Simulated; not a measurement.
# NH₃ (triplet): the correlation ladder at distance H1–H2 along a hydrogen transfer = 1.121 Å, 6-31G

Aim: climb from Hartree-Fock through coupled cluster and multireference methods for NH₃ (triplet) at one geometry and basis, and see what each rung misses.

Program: an electronic-structure code, Gaussian basis. Level of theory: 6-31G, core rule «outside noble gas», up to 1 orbitals frozen. These are calculated values, not measurements.

The runs, in order: UHF; CCSD(T) on ROHF; CCSD(T) on UHF; BCCD(T) on ROHF; CISD; CCSDT(Q) on ROHF; CCSDT(Q) on UHF; CISDTQ; CCSDTQ on ROHF; CCSDTQ on UHF; CASSCF and MRCISD+Q, 4 electrons in 4 orbitals; CASSCF and NEVPT2, 4 electrons in 4 orbitals; CASSCF and MRCISD+Q, 8 electrons in 7 orbitals; CASSCF and NEVPT2, 8 electrons in 7 orbitals; Full CI.

6 further runs of the same task are left out: 6 that didn't finish.

**1. What is computed**

The geometry derives from fragments relaxed apart (PBE0/def2-TZVP) and kept rigid, so it is no stationary point. A hydrogen atom is moved between rigid fragments.

4 atoms, charge 0, spin multiplicity 3.

Atoms are counted from 1 here; the program's logs count them from 0.

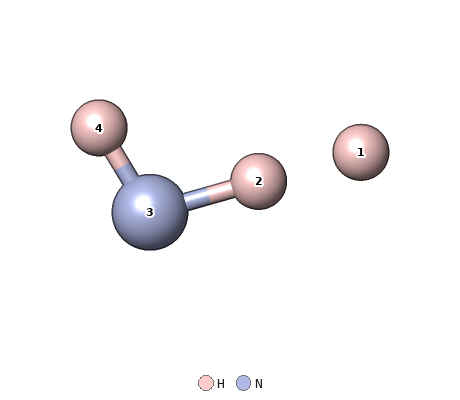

The structure; hydrogen pink, nitrogen light blue; atoms are numbered from 1 in the order of the file.

In the tables R marks a restricted open-shell determinant and U an unrestricted one; 'pair' is the active space of 4 electrons in 4 orbitals; 'valence' is the active space of 8 electrons in 7 orbitals; energies count from the table's Hartree-Fock row.

**2. UHF**

The input, in.yaml:

```yaml
crystal:
  periodic: [false, false, false]
  atoms:
    - {symbol: H, position_ang: [-2.119721, 0.059434, 0.000000]}
    - {symbol: H, position_ang: [-0.998721, 0.059434, 0.000000]}
    - {symbol: N, position_ang: [0.191279, 0.059434, 0.000000]}
    - {symbol: H, position_ang: [0.460361, -0.944792, 0.000000]}
basis:
  gaussian: {orbitals: 6-31G}
magnetization: {spin_polarized: true, initial_magnetization: 2}
hamiltonian: {xc: hf}
output: {orbitals: {seedname: orbitals}}
```

The run is started by

```sh
$ dft run in.yaml --threads 1 --pin off --events-out ev --progress --plain --max-ram 2393MiB
```

What it wrote:

```text
Functional definition: HF
  name "HF"
  cite "Fock, Z. Phys. 61, 126 (1930) doi:10.1007/BF01340294"
  parent pbe
  exchange = exact_x
  correlation = 0
228 factors; integrals over basis functions are off by at most 5.4e-4 eV
mean field evaluation 1: about -1523.2480 eV, gradient 9.6e0 eV
mean field evaluation 2: about -1523.2483 eV, gradient 9.6e0 eV
mean field evaluation 4: about -1524.0346 eV, gradient 2.0e0 eV
mean field evaluation 8: about -1524.0953 eV, gradient 5.4e-3 eV
mean field -1524.09528495 eV, -56.0094686531 hartree, gradient 1.3e-5 eV, S^2 2.061105; 0 other end points of the search recorded, 0 dependent functions left out
reference -1524.09528495 eV, -56.0094686531 hartree; 6, 4 occupied and 9, 11 virtual orbitals, 228 factors
Total energy: -1524.09528495 eV, -56.0094686531 hartree
```

It took 0.18 s on 1 thread of Intel Xeon Platinum 8259CL at 2.50GHz, shared host.

From the report: ⟨S²⟩ of the determinant 2.061 (pure triplet: 2.00).

**3. CCSD(T) on ROHF**

in.yaml: that of step 2 with these lines changed.

```diff
@@ -9,4 +9,3 @@
   gaussian: {orbitals: 6-31G}
-magnetization: {spin_polarized: true, initial_magnetization: 2}
-hamiltonian: {xc: hf}
-output: {orbitals: {seedname: orbitals}}
+magnetization: {spin_polarized: false, initial_magnetization: 2}
+correlation: {method: ccsd_t, electrons: outside_noble_gas}
```

Same command.

What it wrote, cut to the lines that bear on the results:

```text
Functional definition: HF
  name "HF"
  cite "Fock, Z. Phys. 61, 126 (1930) doi:10.1007/BF01340294"
  parent pbe
[...]
228 factors; integrals over basis functions are off by at most 5.4e-4 eV
[...]
mean field -1523.69958740 eV, -55.9949270363 hartree, gradient 7.8e-6 eV, S^2 2.000000; 1 other end points of the search recorded, 0 dependent functions left out
determinant -1523.69958740 eV, -55.9949270363 hartree, with singles and doubles -1527.01853486 eV, -56.1168961059 hartree
determinant -1521.43494845 eV, -55.9117030899 hartree, with singles and doubles -1524.52840703 eV, -56.0253855959 hartree
1 core orbitals not correlated: weight in the atoms' cores, before any rotation towards them, 1.000 or more for the frozen orbitals, at most 0.000 for the correlated occupied ones
reference -1523.69958740 eV, -55.9949270363 hartree; 5, 3 occupied and 9, 11 virtual orbitals, 228 factors
second order -2.63176215 eV of doubles, -0.14854092 eV of singles
cycle   1  -3.31851109 eV  change    4.4e-4 eV  update   1.1e-3
[...]
cycle   7  -3.31847694 eV  change    4.1e-6 eV  update   6.9e-6
perturbative correction -0.04170492 eV, -0.0015326276 hartree
Total energy: -1527.05976927 eV, -56.1184114422 hartree
```

It took 0.52 s on 1 thread of Intel Xeon Platinum 8259CL at 2.50GHz, shared host.

From the report: correlation -3.3602 eV; T1 0.039; largest double amplitude 0.07.

**4. CCSD(T) on UHF**

in.yaml: that of step 3 with these lines changed.

```diff
@@ -9,3 +9,3 @@
   gaussian: {orbitals: 6-31G}
-magnetization: {spin_polarized: false, initial_magnetization: 2}
+magnetization: {spin_polarized: true, initial_magnetization: 2}
 correlation: {method: ccsd_t, electrons: outside_noble_gas}
```

Same command.

What it wrote, cut to the lines that bear on the results:

```text
Functional definition: HF
  name "HF"
  cite "Fock, Z. Phys. 61, 126 (1930) doi:10.1007/BF01340294"
  parent pbe
[...]
228 factors; integrals over basis functions are off by at most 5.4e-4 eV
[...]
mean field -1524.09528495 eV, -56.0094686531 hartree, gradient 6.3e-6 eV, S^2 2.061105; 1 other end points of the search recorded, 0 dependent functions left out
determinant -1524.09528495 eV, -56.0094686531 hartree, with singles and doubles -1527.02316546 eV, -56.1170662771 hartree
determinant -1521.60867446 eV, -55.9180874030 hartree, with singles and doubles -1524.53137230 eV, -56.0254945674 hartree
1 core orbitals not correlated: weight in the atoms' cores, before any rotation towards them, 1.000 or more for the frozen orbitals, at most 0.000 for the correlated occupied ones
reference -1524.09528495 eV, -56.0094686531 hartree; 5, 3 occupied and 9, 11 virtual orbitals, 228 factors
second order -2.38619373 eV of doubles, -0.00000000 eV of singles
cycle   1  -2.92797770 eV  change   -9.7e-5 eV  update   8.2e-4
[...]
cycle   6  -2.92837367 eV  change   -9.0e-6 eV  update   8.0e-6
perturbative correction -0.03750635 eV, -0.0013783330 hartree
Total energy: -1527.06116498 eV, -56.1184627337 hartree
```

Wall time 0.72 s (1 thread of Intel Xeon Platinum 8259CL at 2.50GHz, shared host).

From the report: ⟨S²⟩ of the determinant 2.061 (pure triplet: 2.00); correlation -2.9659 eV; T1 0.019; largest double amplitude 0.07.

**5. BCCD(T) on ROHF**

in.yaml: that of step 4 with these lines changed.

```diff
@@ -9,3 +9,3 @@
   gaussian: {orbitals: 6-31G}
-magnetization: {spin_polarized: true, initial_magnetization: 2}
-correlation: {method: ccsd_t, electrons: outside_noble_gas}
+magnetization: {spin_polarized: false, initial_magnetization: 2}
+correlation: {method: bccd_t, electrons: outside_noble_gas}
```

Same command.

What it wrote, cut to the lines that bear on the results:

```text
Functional definition: HF
  name "HF"
  cite "Fock, Z. Phys. 61, 126 (1930) doi:10.1007/BF01340294"
  parent pbe
[...]
228 factors; integrals over basis functions are off by at most 5.4e-4 eV
[...]
mean field -1523.69958740 eV, -55.9949270363 hartree, gradient 7.8e-6 eV, S^2 2.000000; 1 other end points of the search recorded, 0 dependent functions left out
determinant -1523.69958740 eV, -55.9949270363 hartree, with singles and doubles -1527.01853486 eV, -56.1168961059 hartree
determinant -1521.43494845 eV, -55.9117030899 hartree, with singles and doubles -1524.52840703 eV, -56.0253855959 hartree
1 core orbitals not correlated: weight in the atoms' cores, before any rotation towards them, 1.000 or more for the frozen orbitals, at most 0.000 for the correlated occupied ones
reference -1523.69958740 eV, -55.9949270363 hartree; 5, 3 occupied and 9, 11 virtual orbitals, 228 factors
second order -2.63176215 eV of doubles, -0.14854092 eV of singles
cycle   1  -3.32757330 eV  change   -8.6e-3 eV  update   1.1e-2
[...]
cycle  10  -3.31775261 eV  change    2.2e-6 eV  update   4.4e-6
perturbative correction -0.04256666 eV, -0.0015642959 hartree
Total energy: -1527.05990667 eV, -56.1184164919 hartree
```

It took 0.54 s on 1 thread of Intel Xeon Platinum 8259CL at 2.50GHz, shared host.

From the report: correlation -3.3603 eV; largest double amplitude 0.07.

**6. CISD**

in.yaml: that of step 5 with these lines changed.

```diff
@@ -10,2 +10,2 @@
 magnetization: {spin_polarized: false, initial_magnetization: 2}
-correlation: {method: bccd_t, electrons: outside_noble_gas}
+correlation: {active_space: {ras: {orbitals: [3, 2, 9], electrons: 8, max_holes: 2, max_particles: 2}, fixed_orbitals: true}}
```

Same command.

What it wrote:

```text
Functional definition: HF
  name "HF"
  cite "Fock, Z. Phys. 61, 126 (1930) doi:10.1007/BF01340294"
  parent pbe
  exchange = exact_x
  correlation = 0
228 factors; integrals over basis functions are off by at most 5.4e-4 eV
mean field evaluation 1: about -1523.1382 eV, gradient 1.1e1 eV
mean field evaluation 2: about -1523.1379 eV, gradient 1.1e1 eV
mean field evaluation 4: about -1523.6244 eV, gradient 2.7e0 eV
mean field evaluation 8: about -1523.6992 eV, gradient 1.5e-1 eV
mean field -1523.69958740 eV, -55.9949270363 hartree, gradient 7.8e-6 eV, S^2 2.000000; 0 other end points of the search recorded, 0 dependent functions left out
reference -1523.69958740 eV, -55.9949270363 hartree; 6, 4 occupied and 9, 11 virtual orbitals, 228 factors
state -1526.88891517 eV, -56.1121326700 hartree
Total energy: -1526.88891517 eV, -56.1121326700 hartree
```

Wall time 0.48 s (1 thread of Intel Xeon Platinum 8259CL at 2.50GHz, shared host).

From the report: 3,900 determinants.

**7. CCSDT(Q) on ROHF**

in.yaml: that of step 6 with these lines changed.

```diff
@@ -10,2 +10,2 @@
 magnetization: {spin_polarized: false, initial_magnetization: 2}
-correlation: {active_space: {ras: {orbitals: [3, 2, 9], electrons: 8, max_holes: 2, max_particles: 2}, fixed_orbitals: true}}
+correlation: {method: ccsdt_q, electrons: outside_noble_gas}
```

Launched as before.

What it wrote, cut to the lines that bear on the results:

```text
Functional definition: HF
  name "HF"
  cite "Fock, Z. Phys. 61, 126 (1930) doi:10.1007/BF01340294"
  parent pbe
[...]
337 factors; integrals over basis functions are off by at most 2.1e-8 eV
[...]
mean field -1523.69960295 eV, -55.9949276076 hartree, gradient 7.8e-6 eV, S^2 2.000000; 1 other end points of the search recorded, 0 dependent functions left out
determinant -1523.69960295 eV, -55.9949276076 hartree, with singles and doubles -1527.01854422 eV, -56.1168964499 hartree
determinant -1521.43497873 eV, -55.9117042025 hartree, with singles and doubles -1524.52844521 eV, -56.0253869990 hartree
1 core orbitals not correlated: weight in the atoms' cores, before any rotation towards them, 1.000 or more for the frozen orbitals, at most 0.000 for the correlated occupied ones
reference -1523.69960295 eV, -55.9949276076 hartree; 5, 3 occupied and 9, 11 virtual orbitals, 337 factors
second order -2.63179128 eV of doubles, -0.14853908 eV of singles
cycle   1  -3.08306515 eV  change   -3.0e-1 eV  update   5.5e-2
[...]
cycle  15  -3.36875330 eV  change    7.4e-7 eV  update   6.6e-7
perturbative correction -0.00675490 eV, -0.0002482381 hartree
Total energy: -1527.07511115 eV, -56.1189752462 hartree
```

It took 2.9 s on 1 thread of Intel Xeon Platinum 8259CL at 2.50GHz, shared host.

From the report: correlation -3.3755 eV; T1 0.040; largest double amplitude 0.07.

**8. CCSDT(Q) on UHF**

in.yaml: that of step 7 with these lines changed.

```diff
@@ -9,3 +9,3 @@
   gaussian: {orbitals: 6-31G}
-magnetization: {spin_polarized: false, initial_magnetization: 2}
+magnetization: {spin_polarized: true, initial_magnetization: 2}
 correlation: {method: ccsdt_q, electrons: outside_noble_gas}
```

The command is unchanged.

What it wrote, cut to the lines that bear on the results:

```text
Functional definition: HF
  name "HF"
  cite "Fock, Z. Phys. 61, 126 (1930) doi:10.1007/BF01340294"
  parent pbe
[...]
337 factors; integrals over basis functions are off by at most 2.1e-8 eV
[...]
mean field -1524.09529372 eV, -56.0094689753 hartree, gradient 6.3e-6 eV, S^2 2.061105; 1 other end points of the search recorded, 0 dependent functions left out
determinant -1524.09529372 eV, -56.0094689753 hartree, with singles and doubles -1527.02317507 eV, -56.1170666303 hartree
determinant -1521.60870406 eV, -55.9180884909 hartree, with singles and doubles -1524.53141079 eV, -56.0254959821 hartree
1 core orbitals not correlated: weight in the atoms' cores, before any rotation towards them, 1.000 or more for the frozen orbitals, at most 0.000 for the correlated occupied ones
reference -1524.09529372 eV, -56.0094689753 hartree; 5, 3 occupied and 9, 11 virtual orbitals, 337 factors
second order -2.38622067 eV of doubles, -0.00000000 eV of singles
cycle   1  -2.68758756 eV  change   -3.0e-1 eV  update   5.2e-2
[...]
cycle  17  -2.97419199 eV  change    3.2e-7 eV  update   2.0e-7
perturbative correction -0.00600263 eV, -0.0002205925 hartree
Total energy: -1527.07548834 eV, -56.1189891076 hartree
```

Run time: 2.2 s. Hardware: 1 thread of Intel Xeon Platinum 8259CL at 2.50GHz, shared host.

From the report: ⟨S²⟩ of the determinant 2.061 (pure triplet: 2.00); correlation -2.9802 eV; T1 0.019; largest double amplitude 0.07.

**9. CISDTQ**

in.yaml: that of step 8 with these lines changed.

```diff
@@ -9,3 +9,3 @@
   gaussian: {orbitals: 6-31G}
-magnetization: {spin_polarized: true, initial_magnetization: 2}
-correlation: {method: ccsdt_q, electrons: outside_noble_gas}
+magnetization: {spin_polarized: false, initial_magnetization: 2}
+correlation: {active_space: {ras: {orbitals: [3, 2, 9], electrons: 8, max_holes: 4, max_particles: 4}, fixed_orbitals: true}}
```

Launched as before.

What it wrote:

```text
Functional definition: HF
  name "HF"
  cite "Fock, Z. Phys. 61, 126 (1930) doi:10.1007/BF01340294"
  parent pbe
  exchange = exact_x
  correlation = 0
228 factors; integrals over basis functions are off by at most 5.4e-4 eV
mean field evaluation 1: about -1523.1382 eV, gradient 1.1e1 eV
mean field evaluation 2: about -1523.1379 eV, gradient 1.1e1 eV
mean field evaluation 4: about -1523.6244 eV, gradient 2.7e0 eV
mean field evaluation 8: about -1523.6992 eV, gradient 1.5e-1 eV
mean field -1523.69958740 eV, -55.9949270363 hartree, gradient 7.8e-6 eV, S^2 2.000000; 0 other end points of the search recorded, 0 dependent functions left out
reference -1523.69958740 eV, -55.9949270363 hartree; 6, 4 occupied and 9, 11 virtual orbitals, 228 factors
state -1527.07227955 eV, -56.1188711865 hartree
Total energy: -1527.07227955 eV, -56.1188711865 hartree
```

Wall time 1.4 s (1 thread of Intel Xeon Platinum 8259CL at 2.50GHz, shared host).

From the report: 131,936 determinants.

**10. CCSDTQ on ROHF**

in.yaml: that of step 9 with these lines changed.

```diff
@@ -10,2 +10,2 @@
 magnetization: {spin_polarized: false, initial_magnetization: 2}
-correlation: {active_space: {ras: {orbitals: [3, 2, 9], electrons: 8, max_holes: 4, max_particles: 4}, fixed_orbitals: true}}
+correlation: {method: ccsdtq, electrons: outside_noble_gas}
```

Same command.

What it wrote, cut to the lines that bear on the results:

```text
Functional definition: HF
  name "HF"
  cite "Fock, Z. Phys. 61, 126 (1930) doi:10.1007/BF01340294"
  parent pbe
[...]
337 factors; integrals over basis functions are off by at most 2.1e-8 eV
[...]
mean field -1523.69960295 eV, -55.9949276076 hartree, gradient 7.8e-6 eV, S^2 2.000000; 1 other end points of the search recorded, 0 dependent functions left out
determinant -1523.69960295 eV, -55.9949276076 hartree, with singles and doubles -1527.01854422 eV, -56.1168964499 hartree
determinant -1521.43497873 eV, -55.9117042025 hartree, with singles and doubles -1524.52844521 eV, -56.0253869990 hartree
1 core orbitals not correlated: weight in the atoms' cores, before any rotation towards them, 1.000 or more for the frozen orbitals, at most 0.000 for the correlated occupied ones
reference -1523.69960295 eV, -55.9949276076 hartree; 5, 3 occupied and 9, 11 virtual orbitals, 337 factors
second order -2.63179128 eV of doubles, -0.14853908 eV of singles
cycle   1  -3.08306514 eV  change   -3.0e-1 eV  update   5.5e-2
[...]
cycle  16  -3.37560109 eV  change    3.8e-7 eV  update   6.3e-7
Total energy: -1527.07520404 eV, -56.1189786597 hartree
```

It took 17 s on 1 thread of Intel Xeon Platinum 8259CL at 2.50GHz, shared host.

From the report: correlation -3.3756 eV; T1 0.040; largest double amplitude 0.07.

**11. CCSDTQ on UHF**

in.yaml: that of step 10 with these lines changed.

```diff
@@ -9,3 +9,3 @@
   gaussian: {orbitals: 6-31G}
-magnetization: {spin_polarized: false, initial_magnetization: 2}
+magnetization: {spin_polarized: true, initial_magnetization: 2}
 correlation: {method: ccsdtq, electrons: outside_noble_gas}
```

Launched as before.

What it wrote, cut to the lines that bear on the results:

```text
Functional definition: HF
  name "HF"
  cite "Fock, Z. Phys. 61, 126 (1930) doi:10.1007/BF01340294"
  parent pbe
[...]
337 factors; integrals over basis functions are off by at most 2.1e-8 eV
[...]
mean field -1524.09529372 eV, -56.0094689753 hartree, gradient 6.3e-6 eV, S^2 2.061105; 1 other end points of the search recorded, 0 dependent functions left out
determinant -1524.09529372 eV, -56.0094689753 hartree, with singles and doubles -1527.02317507 eV, -56.1170666303 hartree
determinant -1521.60870406 eV, -55.9180884909 hartree, with singles and doubles -1524.53141079 eV, -56.0254959821 hartree
1 core orbitals not correlated: weight in the atoms' cores, before any rotation towards them, 1.000 or more for the frozen orbitals, at most 0.000 for the correlated occupied ones
reference -1524.09529372 eV, -56.0094689753 hartree; 5, 3 occupied and 9, 11 virtual orbitals, 337 factors
second order -2.38622067 eV of doubles, -0.00000000 eV of singles
cycle   1  -2.68758758 eV  change   -3.0e-1 eV  update   5.2e-2
[...]
cycle  18  -2.98053632 eV  change    2.3e-7 eV  update   2.3e-7
Total energy: -1527.07583005 eV, -56.1190016650 hartree
```

It took 18 s on 1 thread of Intel Xeon Platinum 8259CL at 2.50GHz, shared host.

From the report: ⟨S²⟩ of the determinant 2.061 (pure triplet: 2.00); correlation -2.9805 eV; T1 0.019; largest double amplitude 0.07.

**12. CASSCF and MRCISD+Q, 4 electrons in 4 orbitals**

in.yaml: that of step 11 with these lines changed.

```diff
@@ -9,3 +9,3 @@
   gaussian: {orbitals: 6-31G}
-magnetization: {spin_polarized: true, initial_magnetization: 2}
-correlation: {method: ccsdtq, electrons: outside_noble_gas}
+magnetization: {spin_polarized: false, initial_magnetization: 2}
+correlation: {method: fic_mrcisd_q, electrons: outside_noble_gas, active_space: {window: {electrons: 4, orbitals: 4}}}
```

Same command.

What it wrote, cut to the lines that bear on the results:

```text
Functional definition: HF
  name "HF"
  cite "Fock, Z. Phys. 61, 126 (1930) doi:10.1007/BF01340294"
  parent pbe
[...]
228 factors; integrals over basis functions are off by at most 5.4e-4 eV
[...]
mean field -1523.69958740 eV, -55.9949270363 hartree, gradient 7.8e-6 eV, S^2 2.000000; 0 other end points of the search recorded, 0 dependent functions left out
reference -1523.69958740 eV, -55.9949270363 hartree; 6, 4 occupied and 9, 11 virtual orbitals, 228 factors
state -1524.62143129 eV, -56.0288041743 hartree
contracted CI cycle   1: correlation 0.00000000 eV, 0.0000000000 hartree, residual 1.28e1 eV
contracted CI cycle   2: correlation -2.23228692 eV, -0.0820350312 hartree, residual 2.40e0 eV
contracted CI cycle   3: correlation -2.33074094 eV, -0.0856531498 hartree, residual 6.18e-1 eV
contracted CI cycle   4: correlation -2.33815989 eV, -0.0859257912 hartree, residual 1.81e-1 eV
contracted CI cycle   5: correlation -2.33897276 eV, -0.0859556636 hartree, residual 8.82e-2 eV
contracted CI cycle   6: correlation -2.33916579 eV, -0.0859627573 hartree, residual 4.22e-2 eV
contracted CI cycle   7: correlation -2.33920754 eV, -0.0859642914 hartree, residual 1.67e-2 eV
contracted CI cycle   8: correlation -2.33921332 eV, -0.0859645038 hartree, residual 5.90e-3 eV
contracted CI cycle   9: correlation -2.33921397 eV, -0.0859645279 hartree, residual 2.16e-3 eV
contracted CI cycle  10: correlation -2.33921406 eV, -0.0859645312 hartree, residual 7.06e-4 eV
state -1524.62143129 eV, -56.0288041743 hartree; corrected -1527.05357983 eV, -56.1181839845 hartree
Total energy: -1527.05357983 eV, -56.1181839845 hartree
```

Wall time 0.54 s (1 thread of Intel Xeon Platinum 8259CL at 2.50GHz, shared host).

From the report: 18 determinants; active occupations 1.96, 1.00, 1.00, 0.04.

**13. CASSCF and NEVPT2, 4 electrons in 4 orbitals**

in.yaml: that of step 12 with these lines changed.

```diff
@@ -10,2 +10,2 @@
 magnetization: {spin_polarized: false, initial_magnetization: 2}
-correlation: {method: fic_mrcisd_q, electrons: outside_noble_gas, active_space: {window: {electrons: 4, orbitals: 4}}}
+correlation: {method: sc_nevpt2, electrons: outside_noble_gas, active_space: {window: {electrons: 4, orbitals: 4}}}
```

Same command.

What it wrote:

```text
Functional definition: HF
  name "HF"
  cite "Fock, Z. Phys. 61, 126 (1930) doi:10.1007/BF01340294"
  parent pbe
  exchange = exact_x
  correlation = 0
228 factors; integrals over basis functions are off by at most 5.4e-4 eV
mean field evaluation 1: about -1523.1382 eV, gradient 1.1e1 eV
mean field evaluation 2: about -1523.1379 eV, gradient 1.1e1 eV
mean field evaluation 4: about -1523.6244 eV, gradient 2.7e0 eV
mean field evaluation 8: about -1523.6992 eV, gradient 1.5e-1 eV
mean field -1523.69958740 eV, -55.9949270363 hartree, gradient 7.8e-6 eV, S^2 2.000000; 0 other end points of the search recorded, 0 dependent functions left out
reference -1523.69958740 eV, -55.9949270363 hartree; 6, 4 occupied and 9, 11 virtual orbitals, 228 factors
state -1524.62143129 eV, -56.0288041743 hartree
state -1524.62143129 eV, -56.0288041743 hartree; corrected -1526.67950236 eV, -56.1044368911 hartree
Total energy: -1526.67950236 eV, -56.1044368911 hartree
```

It took 0.21 s on 1 thread of Intel Xeon Platinum 8259CL at 2.50GHz, shared host.

From the report: 18 determinants; active occupations 1.96, 1.00, 1.00, 0.04.

(Continued in part 2 of 2.)
